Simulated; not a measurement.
## The vacancy V_Ga in GaN (P6_3mc) at charge +1

Aim: the structure, spin and electronic states of V_Ga in GaN (P6_3mc) with charge +1. The model is a cell of 72 host atoms with 1 Ga taken out.

Calculated with an electronic-structure code; plane-wave PAW DFT, r2SCAN and HSE06; relaxation and single points of a defect supercell at fixed charge in a uniform background.

## (1) The starting structure

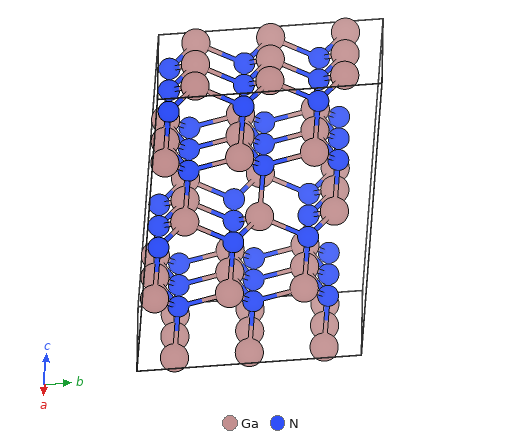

The cell as given, slightly off an axis (gallium pink, nitrogen blue). Some periodic images of atoms are drawn too.

The cell holds 71 atoms: 35 Ga and 36 N. Its edges and angles: a = 9.550 Å, b = 9.550 Å, c = 10.368 Å, α = 90.0°, β = 90.0°, γ = 120.0°. It derives from GaN (space group P6_3mc). Nearest the centre at fractional (0.444, 0.556, 0.500): N11 at 1.95 Å, N42 at 1.95 Å, N34 at 1.95 Å, N39 at 1.95 Å, Ga13 at 3.18 Å, Ga44 at 3.18 Å, Ga36 at 3.18 Å, Ga9 at 3.18 Å. The cell carries charge +1.

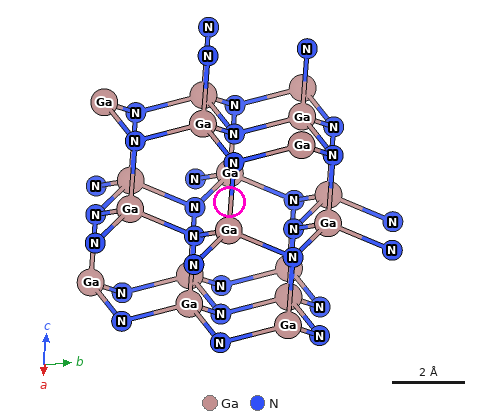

The atoms within 5 Å of the centre. A ring marks the centre wherever it is empty.

Structure file:

```xyz
71
Lattice="9.5498 0.0000 0.0000 -4.7749 8.2704 0.0000 0.0000 0.0000 10.3677" Properties=species:S:1:pos:R:3 pbc="T T T"
Ga    1.5916    0.9189    2.5873
Ga    0.0000    1.8378    5.1792
N     1.5916    0.9189    4.5405
N     0.0000    1.8378    1.9486
Ga    1.5916    0.9189    7.7711
Ga    0.0000    1.8378   10.3630
N     1.5916    0.9189    9.7243
N     0.0000    1.8378    7.1324
Ga    0.0000    3.6757    2.5873
Ga   -1.5917    4.5947    5.1792
N     0.0000    3.6757    4.5405
N    -1.5917    4.5947    1.9486
Ga    0.0000    3.6757    7.7711
Ga   -1.5917    4.5947   10.3630
N     0.0000    3.6757    9.7243
N    -1.5917    4.5947    7.1324
Ga   -1.5917    6.4325    2.5873
Ga   -3.1833    7.3515    5.1792
N    -1.5917    6.4325    4.5405
N    -3.1833    7.3515    1.9486
Ga   -1.5917    6.4325    7.7711
Ga   -3.1833    7.3515   10.3630
N    -1.5917    6.4325    9.7243
N    -3.1833    7.3515    7.1324
Ga    4.7750    0.9189    2.5873
Ga    3.1832    1.8378    5.1792
N     4.7750    0.9189    4.5405
N     3.1832    1.8378    1.9486
Ga    4.7750    0.9189    7.7711
Ga    3.1832    1.8378   10.3630
N     4.7750    0.9189    9.7243
N     3.1832    1.8378    7.1324
Ga    3.1833    3.6757    2.5873
N     3.1833    3.6757    4.5405
N     1.5916    4.5947    1.9486
Ga    3.1833    3.6757    7.7711
Ga    1.5916    4.5947   10.3630
N     3.1833    3.6757    9.7243
N     1.5916    4.5947    7.1324
Ga    1.5917    6.4325    2.5873
Ga    0.0000    7.3515    5.1792
N     1.5917    6.4325    4.5405
N     0.0000    7.3515    1.9486
Ga    1.5917    6.4325    7.7711
Ga    0.0000    7.3515   10.3630
N     1.5917    6.4325    9.7243
N     0.0000    7.3515    7.1324
Ga    7.9582    0.9189    2.5873
Ga    6.3666    1.8378    5.1792
N     7.9582    0.9189    4.5405
N     6.3666    1.8378    1.9486
Ga    7.9582    0.9189    7.7711
Ga    6.3666    1.8378   10.3630
N     7.9582    0.9189    9.7243
N     6.3666    1.8378    7.1324
Ga    6.3666    3.6757    2.5873
Ga    4.7749    4.5947    5.1792
N     6.3666    3.6757    4.5405
N     4.7749    4.5947    1.9486
Ga    6.3666    3.6757    7.7711
Ga    4.7749    4.5947   10.3630
N     6.3666    3.6757    9.7243
N     4.7749    4.5947    7.1324
Ga    4.7749    6.4325    2.5873
Ga    3.1833    7.3515    5.1792
N     4.7749    6.4325    4.5405
N     3.1833    7.3515    1.9486
Ga    4.7749    6.4325    7.7711
Ga    3.1833    7.3515   10.3630
N     4.7749    6.4325    9.7243
N     3.1833    7.3515    7.1324
```

Screening for the image-charge correction: ε∞ = (5.83, 5.83, 6.02), ε0 = (10.10, 10.10, 11.19), computed on the host (DFPT, PBEsol).

The cell's shortest repeat is 9.5 Å.

The run is spin-polarised, with the moment locked to 4 μB.

## (2) Relaxation, r2SCAN

Each atom starts 0.05 Å or so off its site in a random direction: a symmetric start keeps its symmetry, and would miss off-centre moves and Jahn–Teller distortions. Forces are taken at one point at (¼, ¼, ¼). The cell holds 1 electron fewer than the neutral one, with a uniform background that keeps it neutral on the whole. The moment is locked at 4 μB to get this spin state; other moments, where tried, are runs of their own.

Contents of qp1_M4.relax/input.yaml:

```yaml
crystal:
  lattice:
    - [3.18327261, 0.0, 0.0]
    - [-1.5916363, 2.75679494, 0.0]
    - [0.0, 0.0, 5.18383173]
  atoms:
    - { symbol: Ga, position: [0.666667, 0.333333, 0.499106] }
    - { symbol: Ga, position: [0.333333, 0.666667, 0.999106] }
    - { symbol: "N", position: [0.666667, 0.333333, 0.875894] }
    - { symbol: "N", position: [0.333333, 0.666667, 0.375894] }
  supercell: [3, 3, 2]
  defects: [{ vacancy: 33 }]
total_charge: 1
basis:
  ecutwfc: 500
  xc_grid: 2
hamiltonian:
  xc: r2scan
  pseudopotentials: { kind: paw, paw: { folder: soft_1 } }
kpoints:
  mp_grid: { grid: [1, 1, 1], shift: [0.25, 0.25, 0.25] }
magnetization:
  spin_polarized: true
  initial_magnetization: 4
  spin_locking: { lock_magnetization: hard }
scf:
  occupations: { method: fixed }
  max_iter: 80
output:
  forces: true
  charged_corrections:
    epsilon: [5.83, 5.83, 6.02]
    static_epsilon: [10.1, 10.1, 11.19]
    defect_position: [0.444444, 0.555556, 0.499553]
relax:
  f_tol: 0.02
  max_steps: 60
  random_displacement: { amplitude: 0.05, seed: 3558 }
checkpoint:
  write: "../qp1_M4.relax.run"
  compress: false
  write_wavefunctions: true
  write_every: 100000
```

Launch:

```
$ dft run input.yaml --threads 32 --pin off --max-ram 84787MiB --backend cuda --events-out ev --progress --plain --runs-dir out --max-vram 78GiB
```

Numbers of over 12 decimals in the logs are rounded to 6 here.

What it wrote:

```text
[... repeated set-up lines and file paths are left out, and long positions are rounded to six places ...]
Warning: This run holds its total moment fixed (magnetization.spin_locking.lock_magnetization: hard) and mixes its density by anderson or broyden (scf.mixing.algorithm, typed or taken by auto). [...]
Engine: dft, aarch64-unknown-linux-gnu
Pseudopotentials: kind: paw
Pseudopotential: Ga, paw, valence charge 13, recommended cutoff 500 eV (meta_gga), soft_1/Ga.paw
Pseudopotential: N, paw, valence charge 5, recommended cutoff 500 eV (meta_gga), soft_1/N.paw
Functional definition: r2SCAN
  parameter k0 = 0.174
  parameter k1 = 0.065
  parameter a1 = 4.9479
  exchange = r2scan_x(k0 = k0, k1 = k1, a1 = a1)
  correlation = r2scan_c
[...]
Crystal: 71 atoms, lattice volume = 818.845 Å³
Basis set: ecut = 500 eV, 20899 PW (Γ), exchange–correlation on 144×144×160 points (8 copies of the dense FFT grid, shifted against one another)
Bands: 390, of which v1, the nominal top of the filled ones, is band 317 counted from 1 (316 counted from 0)
Symmetry: 1 space group operations
k-points: 1
Non-local potential: Ga, projectors of the file, l = 0: 2, l = 1: 2, l = 2: 3, l = 3: 1
Non-local potential: N, projectors of the file, l = 0: 2, l = 1: 2, l = 2: 1
PAW form: soft (Blöchl's): semilocal exchange-correlation on the pseudo side does not see the compensation charge
PAW frozen core: Ga, regenerated for the run's functional (the file was generated under x = pbe(κ = 0.804, μ = 0.219515), c = pbe(β = 0.066725))
PAW frozen core: N, regenerated for the run's functional (the file was generated under x = pbe(κ = 0.804, μ = 0.219515), c = pbe(β = 0.066725))
PAW one-centre angular grid: Ga, 590 points (default); XC on 160 Gauss nodes
PAW one-centre angular grid: N, 302 points (default); XC on 160 Gauss nodes
Initial density: superposition of atomic densities (chi_scale 0.1, normalization cell, long waves kept (reshape's long-wave potential 0.25 eV rms))
Starting moments: Σ|m| = 4 μB on 71 of 71 sites
Initial wavefunctions: pseudopotential atomic-orbital guess
[...]
Functional: x = r2scan, c = r2scan; τ floored in thin density (d = 2e-4 eV/Å³)
SCF iter   1: F=—  HF=-146577.629309 eV  |Δ(HF+E_count)|=         —  Δρ=6.74e-2 (↑5.67e-2 ↓6.74e-2)  dr2=9.44e1  dr2_τ=2.53e0  dr2_m=2.27e0  M=4.000 μB ∫|m|=4.246 μB  Hψ=2062
preconditioner: auto → Resta (q_TF=auto, 2.614 Å⁻¹)  ε∞=4.4  [insulator: Δε(μ)=0.325 eV  Ē_g=17.778 eV  n_scr=236 (ndim 8)  ℏωp=32.7 eV  f_vac=0.001  ε∞_Penn≈4.4]
spin=Collinear: Resta preconditioning applied to the charge; magnetization (m = ρ↑ − ρ↓) channel mixes plain (no charge-response kernel on spin).
SCF iter   2: F=—  HF=-146563.819542 eV  |Δ(HF+E_count)|=    1.38e1  Δρ=3.90e-2 (↑3.90e-2 ↓3.77e-2)  dr2=3.51e1  dr2_τ=1.34e-1  dr2_m=2.78e-2  M=4.000 μB ∫|m|=4.646 μB  Hψ=1497  κ⁻¹=1.0e0(r=1)
[...]
SCF iter  13: F=-146560.399501 eV  HF=-146560.399498 eV  |Δ(HF+E_count)|=   3.36e-5  Δρ=1.94e-5 (↑1.94e-5 ↓1.91e-5)  dr2=7.52e-6  dr2_τ=6.19e-8  dr2_m=1.64e-7  M=4.000 μB ∫|m|=4.541 μB  Hψ=2056
SCF 1 converged in 13 iterations: F = -146560.399501 eV  dr2 = 7.52e-6
  greatest PAW one-centre occupation: 0.994 electrons in one spin orbital (limit 2), on the Ga atom at site 32 (counted from 0), in its partial waves of l = 2
relax step   1: F+E_penalty+E_count = -146560.39950102 eV  Δ(F+E_penalty+E_count) = +0.000e0 eV  max|allowed force component| = 2.090e0 eV/Å  Δτ_max = 0.0000 Å  (13 SCF iters, dr2 threshold 1.00e-5 eV, accepted)
[... the SCF cycles and remarks between the steps are left out from here to the last step ...]
relax step   2: F+E_penalty+E_count = -146562.45096066 eV  Δ(F+E_penalty+E_count) = -2.051e0 eV  max|allowed force component| = 8.902e-1 eV/Å  Δτ_max = 0.1955 Å  (8 SCF iters, dr2 threshold 1.00e-4 eV, accepted)
relax step   3: F+E_penalty+E_count = -146563.04375177 eV  Δ(F+E_penalty+E_count) = -5.928e-1 eV  max|allowed force component| = 8.702e-2 eV/Å  Δτ_max = 0.0764 Å  (8 SCF iters, dr2 threshold 4.95e-5 eV, accepted)
relax step   4: F+E_penalty+E_count = -146563.04707753 eV  Δ(F+E_penalty+E_count) = -3.326e-3 eV  max|allowed force component| = 8.714e-2 eV/Å  Δτ_max = 0.0397 Å  (9 SCF iters, dr2 threshold 4.73e-7 eV, accepted)
relax step   5: F+E_penalty+E_count = -146563.04963123 eV  Δ(F+E_penalty+E_count) = -2.554e-3 eV  max|allowed force component| = 7.898e-3 eV/Å  Δτ_max = 0.0158 Å  (8 SCF iters, dr2 threshold 4.75e-7 eV, accepted)
[...]
SCF 6 converged in 3 iterations: F = -146563.049631 eV  dr2 = 2.55e-8
relax step   6: F+E_penalty+E_count = -146563.04963130 eV  Δ(F+E_penalty+E_count) = -6.880e-8 eV  max|allowed force component| = 7.878e-3 eV/Å  Δτ_max = 0.0000 Å  (3 SCF iters, accepted)
[...]
iter 1 solved again at ethr=4.13e-12 eV; its pass at ethr=3.10e-3 eV (dr2=2.62e-8 eV) is discarded
SCF iter   1: F=—  HF=-146563.049631 eV  |Δ(HF+E_count)|=         —  Δρ=8.77e-7 (↑8.09e-7 ↓8.77e-7)  dr2=2.55e-8  dr2_τ=2.03e-10  dr2_m=1.75e-10  M=4.000 μB ∫|m|=4.540 μB  Hψ=2802
[...]
SCF iter   2: F=-146563.049631 eV  HF=-146563.049631 eV  |Δ(HF+E_count)|=   8.12e-9  Δρ=6.60e-7 (↑6.53e-7 ↓6.60e-7)  dr2=1.68e-8  dr2_τ=7.96e-11  dr2_m=1.41e-11  M=4.000 μB ∫|m|=4.540 μB  Hψ=1422
SCF 7 converged in 2 iterations: F = -146563.049631 eV  dr2 = 1.68e-8
[...]
NSCF: frozen V_eff on 1 k-points
the band table was solved once a step of the walk had ended and its energy, with any forces and stress, was formed, with the checks that follow a solve (2841 applications of the Hamiltonian). They found nothing against the state; [...]
SCF converged after 2 iterations
Stability not checked: this state was not tested for a lower state beside it, because the mixer in use, unlike msr1, does not test its closes by its own steps (another_mixer; see scf.mixing.algorithm and scf.lower_state_search)
Magnetization: 4.0000 μB (319.0000 up, 315.0000 down)
Absolute magnetization: 4.5464 μB (∫|ρ↑−ρ↓|, with the PAW one-centre terms)
Spin contamination: 0.0306 ħ² per cell (⟨S²⟩ above its minimum at these occupations)
Per-site moments (μB) at R_I (Å): [(0.000115051, 0.800686), (0.00207801, 0.793946), (0.0030548, 0.795017), [... 6 left out ...]
Free energy (F): -146563.049631 eV
Harris-Foulkes:  -146563.049631 eV  (|F-HF|=1.17e-8)
Internal energy: -146563.049631 eV  (E = F + TS)
E sigma→0 (E₀):  -146563.049631 eV
Fermi energy:    8.812167 (↑ 8.784929, ↓ 8.812167) eV
--- Per-component energies (eV) ---
  E_band       = -720.702003
  E_kinetic    = 8525.325273
  E_local      = -52053.042826  (includes V_loc(G=0)·N_el)
  E_nonlocal   = -1817.519638
  E_hartree    = 32582.184849
  E_xc         = -4101.572166
  E_vxc        = -4965.845610  (∫ρ·V_xc dr)
  E_paw        = -75078.718578  (= ΣΔE_a)
  E_vpaw       = -15844.959834  (= ΣTr[D̂ρ^β])
  E_aug_tail   = 0.000806  (compensation charges beyond the density's cutoff)
  E_vtau       = 270.972496  (kinetic-family band-sum trace: ∫τ·v_τ [+ j·A + Jᵃ·Aᵃ] dr)
  E_ewald      = -54595.785732
  E_core_change = -23.921620  (= ΣΔE_core)
  E_smearing   = -0.000000  (= −TS)
  E_closure    = 0.000000  (closes the sum)
  E_deformation_potential = 17.724639  (in the stress; not in F)
  Σ components = -146563.049631   (vs F -146563.049631, Δ=0.00e0)
--- Forces (eV/Å), atoms counted from 1 ---
  atom   1  Ga    -0.00161423    -0.00014981     0.00361343
  atom   2  Ga     0.00286023    -0.00136972     0.00475828
  [... 4 atoms left out ...]
  [... 65 more lines of this table ...]
  max |Σ_I F_I| component: 1.48e-2 eV/Å
--- Charged-cell corrections in eV (Makov–Payne, q = +1.000 e, ε = [10.100, 10.100, 11.190]) ---
  F (periodic)     = -146563.049631  (uncorrected; the corrections below are reported, never added to it)
  E_corr1          = +0.209877  (monopole, q²α_M/2ε̄L, of the cell on which ε is isotropic)
  F Makov-Payne    = -146562.839754  (F + E_corr1; no measured alignment; for a localised charge, not one spread in a band: unchecked)
  no potential alignment in this run, which stands beside a crystal: run the host's input off dft write-host-input, and read the two finished runs by dft place-levels (neither reads a slab, a wire or a sheet, whose cell leaves a vacuum)
--- Band table (eV) ---
  k-point 0 ↑: bands = ["-7.5379", "-7.3649", "-7.3106", "-7.2667", "-7.1239", "-7.0600", "-6.9948", "-6.9603", "-6.8918", "-6.8653", [... rest cut ...]
  k-point 0 ↓: bands = ["-7.4098", "-7.2216", "-7.1823", "-7.1101", "-6.9765", "-6.9505", "-6.8248", "-6.8159", "-6.7780", "-6.7367", [... rest cut ...]
--- Relaxed structure (6 steps of the walk, 6 accepted, 0 SCFs on fresh bases) ---
  F+E_penalty+E_count = -146563.04963130 eV   max|allowed force component| = 7.878e-3 eV/Å
  atoms:
    - { symbol: Ga, position: [0.222706, 0.110807, 0.249312] }
    - { symbol: Ga, position: [0.110294, 0.217392, 0.502324] }
    [... 4 atoms left out ...]
  [... 65 more lines of this table ...]
```

The job ended after 8.1 s (1 × NVIDIA GB200 with 32 threads of Arm Neoverse V2, shared host; peak memory 2.2 GiB; 28 s of CPU time).

The steps of the relaxation:

| step | energy less that of the first step (eV) | largest force component (eV/Å) |
| --- | --- | --- |
| 1 | 0.0000 | 2.0898 |
| 2 | -2.0515 | 0.8902 |
| 3 | -2.6443 | 0.0870 |
| 4 | -2.6476 | 0.0871 |
| 5 | -2.6501 | 0.0079 |
| 6 | -2.6501 | 0.0079 |

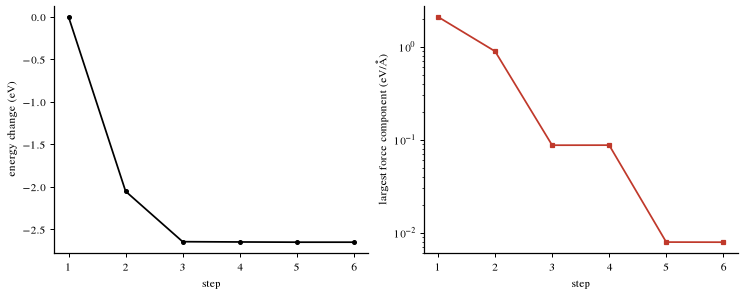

Energy and largest force along the relaxation.

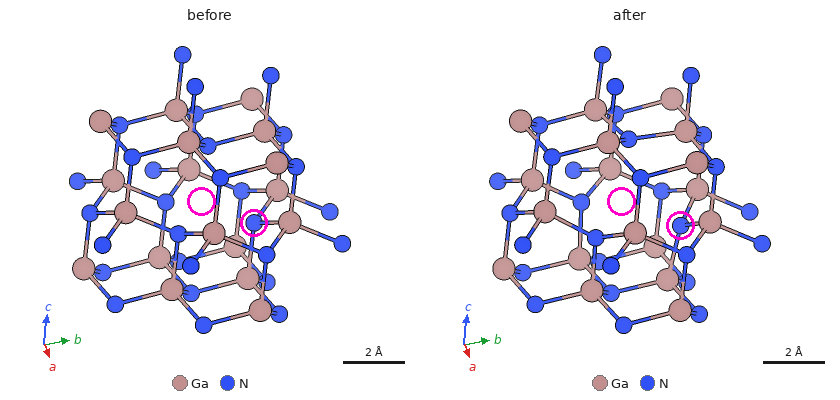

Before and after: the atoms that start within 5 Å of the centre. N42, which moves most, is ringed if it is among them. A ring with no atom in it marks the empty centre.

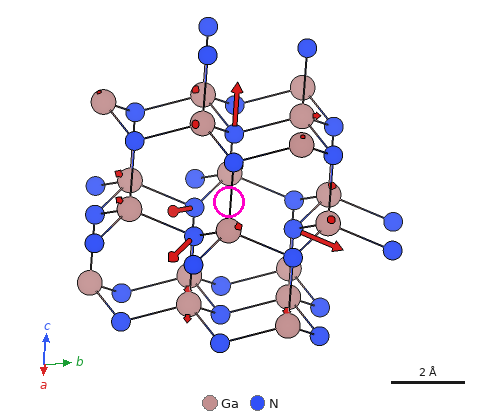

Displacements in the relaxation from the typed sites near the centre, exaggerated, the mean shift taken out; the longest in the cell stands for 0.25 Å. A ring marks the centre wherever it is empty.

The atoms that moved most (Å, from the sites as typed, ahead of the random displacement, the mean shift of all atoms taken out):

| atom | dx | dy | dz | length |
| --- | --- | --- | --- | --- |
| N42 | 0.000 | 0.234 | -0.083 | 0.248 |
| N11 | -0.202 | -0.116 | -0.082 | 0.247 |
| N39 | 0.002 | -0.002 | 0.245 | 0.245 |
| N34 | 0.190 | -0.110 | -0.079 | 0.234 |
| Ga36 | 0.044 | -0.025 | 0.007 | 0.051 |
| Ga9 | 0.002 | -0.002 | -0.051 | 0.051 |
| Ga40 | 0.002 | -0.002 | -0.051 | 0.051 |
| Ga41 | -0.043 | 0.011 | 0.023 | 0.050 |

The largest force component ends at 0.0079 eV/Å, within the tolerance of 0.02 eV/Å. The energy fell by 2.65 eV, counted from the randomly displaced start.

Neighbours of the ideal centre at the end:

| atom | distance (Å) |
| --- | --- |
| N34 | 2.180 |
| N11 | 2.188 |
| N42 | 2.193 |
| N39 | 2.203 |
| Ga26 | 3.207 |
| Ga10 | 3.208 |
| Ga2 | 3.211 |
| Ga57 | 3.211 |
| Ga9 | 3.213 |
| Ga13 | 3.213 |
| Ga41 | 3.213 |
| Ga44 | 3.213 |
| Ga40 | 3.214 |
| Ga65 | 3.214 |
| Ga33 | 3.216 |
| Ga36 | 3.218 |

(Part 1 of 2 ends here.)

[Logs are printed without paths, hosts, clocks, repeated set-up lines and the standing remarks that a program may print on its own settings, such as how far it seeks lower states.]

[Hosts, paths, dates, database ids (printed as entryN), source tags and the programs' standing remarks are cut or masked in the printed files.]

[A defect's name tells the site on which it was built; relaxed atoms can leave that site.]

[For some hosts the program warned that the k-mesh of the response run may be too coarse for force constants and the static dielectric constant; such warnings are not shown here.]
